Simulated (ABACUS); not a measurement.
**KCl: density, localisation and related maps**

Input file:

```
INPUT_PARAMETERS
suffix              KCl
calculation         scf
basis_type          lcao
pseudo_dir          ./
orbital_dir         ./
symmetry            1
dft_functional      b3lyp
ecutwfc             100
pseudo_rcut         10
nspin               1
nbands              12
ks_solver           genelpa
smearing_method     fd
smearing_sigma      0.00367493
scf_thr             1e-07
scf_nmax            100
mixing_type         broyden
mixing_beta         0.7
exx_separate_loop   1
scf_ene_thr         1e-05
exx_pca_threshold   0.001
out_mul             1
out_chg             1
out_pot             2
out_elf             1
```

Run with:

```sh
OMP_NUM_THREADS=8 abacus > log
```

Below, planes, directions and counts refer to the conventional cell (a = 6.29 Å, b = 6.29 Å, c = 6.29 Å, α = 90.00°, β = 90.00°, γ = 90.00°).

Space group Fm-3m.

These are results of ABACUS, ABACUS Kohn-Sham DFT of a periodic cell, B3LYP, PseudoDojo NC SR 0.5 PBE stringent, not measurements.

In a pseudopotential calculation such maps are meaningful between the atoms, not at the nuclei.

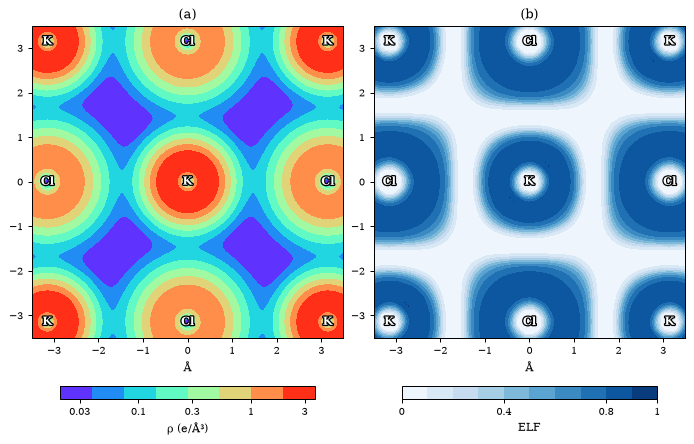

Figure 1. (a) valence electron density; (b) electron localisation function on the (010) plane of the conventional cell.

> Read the bonding off the picture.

- The section cuts through K and Cl sites.
- K–Cl (3.15 Å): ρ is about 0.09 e/Å³ halfway; the ELF is about 0.05 at the midpoint: a closed-shell, largely ionic contact.
- Between the atoms the lowest density in this plane is 0.02 e/Å³.
- The features right at K lie inside the core regions, where the map follows smoothed inner orbitals and isn't to be read closely.

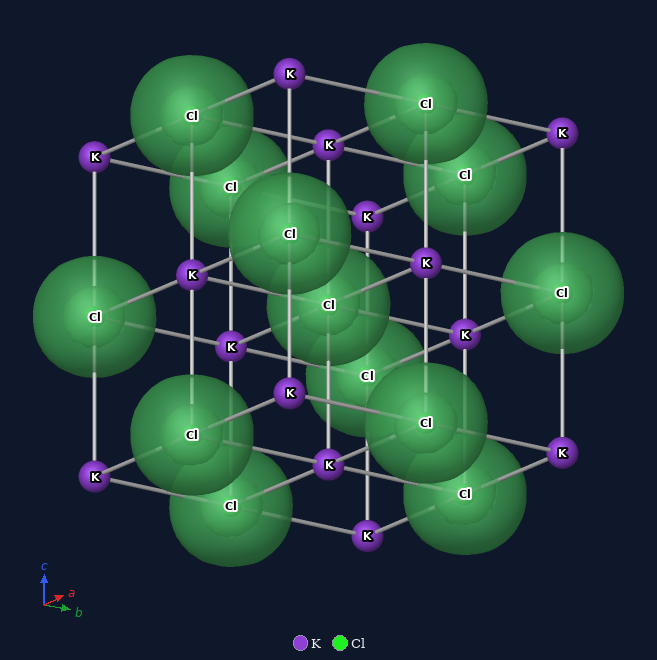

Figure 2. Isosurface of the electron localisation function at 0.8 (green), seen at an oblique angle. Core shells and regions of very low density are left out. Sticks mark near contacts.

> What do the ELF domains correspond to?

At this value the surface marks out four regions wrapped around Cl (the valence shell of each), counted in one cell of 8 atoms. Regions shared between cells count once.

> Does the calculation give a band gap?

It is gapped, with a Kohn–Sham gap of 7.0 eV on the k-point mesh (the band edges may lie off the mesh, which would make the gap smaller).

Run time: the B3LYP single point behind this (2 atoms in its input) took 92 s (wall time) on 8 threads of Intel Xeon 6975P-C (Granite Rapids). The host was shared, so the time is rough.
